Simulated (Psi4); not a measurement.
**SF4 (sulfur tetrafluoride): HF/3-21G**

Aim: the vertical ionisation energy of SF4 (sulfur tetrafluoride) at HF/3-21G, from 2 runs. 

Program for the calculation: Psi4 1.11.

3 further runs of the same task are left out: 2 that didn't finish, 1 set aside as unsound or not needed.

**Measured values to compare with.**

From NIST CCCBDB, for the gas: dipole moment 0.63 D.

The runs below are set against these values where they give the same quantity.

## (1) The structure to begin with

SF4: 5 atoms, total charge 0, spin state singlet. SMILES: `FS(F)(F)F`. Geometry: relaxed at PBE0-D4/def2-TZVP.

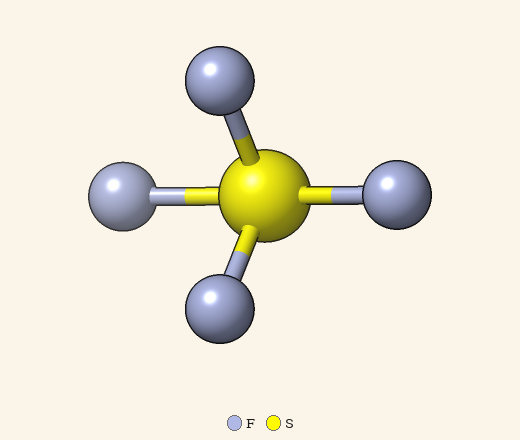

The structure, seen from a chosen angle (fluorine light blue, sulfur yellow).

## (2) The energy at HF/3-21G

The input, f4s_ase.py:

```python
import numpy as np
from ase.calculators.psi4 import Psi4
from ase import Atoms

atoms = Atoms(['F', 'S', 'F', 'F', 'F'], positions=[
    [-0.561200, -0.228000, 1.172800],
    [0.064000, -0.357400, -0.243000],
    [1.536700, -0.462000, 0.491400],
    [-1.440100, -0.077300, -0.858200],
    [0.400600, 1.124600, -0.563100],
])
calc = Psi4(atoms=atoms, method='scf', basis='3-21G', memory='1600MB', num_threads=1, charge=0, multiplicity=1, label='psi4-calc', reference='rhf')
calc.psi4.set_options({'puream': True, 'e_convergence': 1e-09, 'd_convergence': 1e-08, 'scf_type': 'pk'})
atoms.calc = calc

print(f'energy: {atoms.get_potential_energy():.6f} eV')
```

Command:

```
$ python f4s_ase.py
```

psi4-calc.dat:

```text
[...]
  Running in c1 symmetry.
[...]
  Nuclear repulsion =  298.719038940446751
[...]
  Multiplicity = 1
[...]
  Nalpha       = 26
  Nbeta        = 26
[...]
    Number of basis functions: 49
[...]
   @RHF iter   1:  -790.81149295528951   -1.75574e-01   1.13844e-02 ADIIS/DIIS
[...]
   @RHF iter  11:  -790.96593975875282   -5.00222e-12   7.10012e-09 DIIS
[...]
    Orbital Energies [Eh]
    ---------------------
    Doubly Occupied:
       1A    -91.698292     2A    -26.276181     3A    -26.274833
       4A    -26.150165     5A    -26.149371     6A     -9.267126
       7A     -6.939160     8A     -6.937745     9A     -6.935576
      10A     -1.786812    11A     -1.705177    12A     -1.599209
      13A     -1.579996    14A     -1.064851    15A     -0.837798
      16A     -0.833632    17A     -0.830286    18A     -0.763149
      19A     -0.724346    20A     -0.706887    21A     -0.703024
      22A     -0.632142    23A     -0.625021    24A     -0.623122
      25A     -0.617275    26A     -0.486919
[...]
  @RHF Final Energy:  -790.96593975875282
   => Energetics <=
    Nuclear Repulsion Energy =            298.7190389404467510
    One-Electron Energy =               -1693.8737672723802916
    Two-Electron Energy =                 604.1887885731806591
    Total Energy =                       -790.9659397587528247
[...]
 Multipole Moments:
 ------------------------------------------------------------------------------------
     Multipole            Electronic (a.u.)      Nuclear  (a.u.)        Total (a.u.)
 ------------------------------------------------------------------------------------
 L = 1.  Multiply by 2.5417464519 to convert [e a0] to [Debye]
 Dipole X            :          0.0000851            0.0908802            0.0909653
 Dipole Y            :          0.0000145           -0.5074810           -0.5074665
 Dipole Z            :          0.0001249           -0.3450325           -0.3449076
 Magnitude           :                                                    0.6202888
[...]
```

Standard output:

```text
energy: -21523.279519 eV
```

Run time: 4.8 s. Hardware: 1 thread of AMD EPYC, shared host; peak memory 0.2 GiB.

## (3) The doublet cation: energy and forces at UHF/3-21G

The input, f4s.inp:

```
memory 1.6 GB

molecule mol {
  1 2
  F     -0.561200    -0.228000     1.172800
  S      0.064000    -0.357400    -0.243000
  F      1.536700    -0.462000     0.491400
  F     -1.440100    -0.077300    -0.858200
  F      0.400600     1.124600    -0.563100
  symmetry c1
  no_reorient
  no_com
}

set globals {
  basis         3-21G
  reference     uhf
  puream        true
  e_convergence 1e-09
  d_convergence 1e-08
  scf_type      pk
  maxiter       100
}

e, wfn = gradient('hf', return_wfn=True)
oeprop(wfn, 'WIBERG_LOWDIN_INDICES', 'DIPOLE', 'LOWDIN_CHARGES', title='HF')
```

Command:

```
$ psi4 f4s.inp f4s.out -n 1
```

f4s.out:

```text
[...]
  Running in c1 symmetry.
[...]
  Nuclear repulsion =  298.719038940446751
[...]
  Multiplicity = 2
[...]
  Nalpha       = 26
  Nbeta        = 25
[...]
    Number of basis functions: 49
[...]
   @UHF iter   1:  -790.22822315669396    4.07696e-01   1.29791e-02 DIIS/ADIIS
[...]
   @UHF iter  18:  -790.53934204422706   -2.04636e-12   9.20529e-09 DIIS
[...]
   @S^2 Observed:                8.601736451E-01
[...]
    Orbital Energies [Eh]
    ---------------------
    Alpha Occupied:
       1A    -91.993458     2A    -26.571620     3A    -26.570856
       4A    -26.545815     5A    -26.544499     6A     -9.568961
       7A     -7.244052     8A     -7.241281     9A     -7.232342
      10A     -2.078113    11A     -1.995520    12A     -1.962429
      13A     -1.943865    14A     -1.377372    15A     -1.189833
      16A     -1.125763    17A     -1.106858    18A     -1.056076
      19A     -1.055373    20A     -1.016008    21A     -0.993810
      22A     -0.980170    23A     -0.970210    24A     -0.962997
      25A     -0.961786    26A     -0.877369
    Alpha Virtual:
[...]
  @UHF Final Energy:  -790.53934204422706
   => Energetics <=
    Nuclear Repulsion Energy =            298.7190389404467510
    One-Electron Energy =               -1677.7234788037953876
    Two-Electron Energy =                 588.4650978191215245
    Total Energy =                       -790.5393420442270553
  UHF NO Occupations:
  HONO-2 :   24  A 1.9952402
  HONO-1 :   25  A 1.9496392
[...]
  -Total Gradient:
     Atom            X                  Y                   Z
    ------   -----------------  -----------------  -----------------
       1        0.018348739630    -0.000366703892    -0.040579067301
       2       -0.001717311897     0.009458471942     0.006414601483
       3       -0.062448318895     0.023881874633    -0.015996020854
       4        0.056684191639     0.008487477367     0.038014964303
       5       -0.010867300475    -0.041461120047     0.012145522371
[...]
 Multipole Moments:
 ------------------------------------------------------------------------------------
     Multipole            Electronic (a.u.)      Nuclear  (a.u.)        Total (a.u.)
 ------------------------------------------------------------------------------------
 L = 1.  Multiply by 2.5417464519 to convert [e a0] to [Debye]
 Dipole X            :         -0.6545334            0.8465973            0.1920639
 Dipole Y            :          3.6559672           -4.7294176           -1.0734503
 Dipole Z            :          2.4861995           -3.2161249           -0.7299254
 Magnitude           :                                                    1.3122405
[...]
```

Run time: 6.3 s. Hardware: 1 thread of AMD EPYC, shared host; peak memory 0.18 GiB.

## (4) What came out

At HF/3-21G:

| quantity | value |
| --- | --- |
| singlet SF4: total energy | -790.96594 Eh |
| singlet SF4: dipole moment | 1.58 D |
| singlet SF4: HOMO energy | -13.25 eV |
| singlet SF4: LUMO energy | 2.44 eV |
| singlet SF4: HOMO–LUMO gap | 15.69 eV |
| doublet cation: total energy | -790.53934 Eh |
| doublet cation: HOMO energy (highest over α and β) | -23.87 eV |
| doublet cation: LUMO energy (lowest over α and β) | -9.92 eV |
| doublet cation: ⟨S²⟩ | 0.860 |
| doublet cation: largest force on an atom | 3.537 eV/Å |
| vertical ionisation energy (to the doublet cation) | 11.608 eV |

**Reading.** Removing an electron at fixed nuclei costs 11.61 eV (268 kcal/mol). The negative HOMO energy of the first species, 13.25 eV, lies 1.64 eV above that difference. At HF/3-21G: The measured dipole moment is 0.63 D (NIST CCCBDB); the computed value is 0.95 D (150 %) too high. ⟨S²⟩ (doublet cation) is 0.86 where a pure doublet has 0.75: the reference is spin-contaminated.
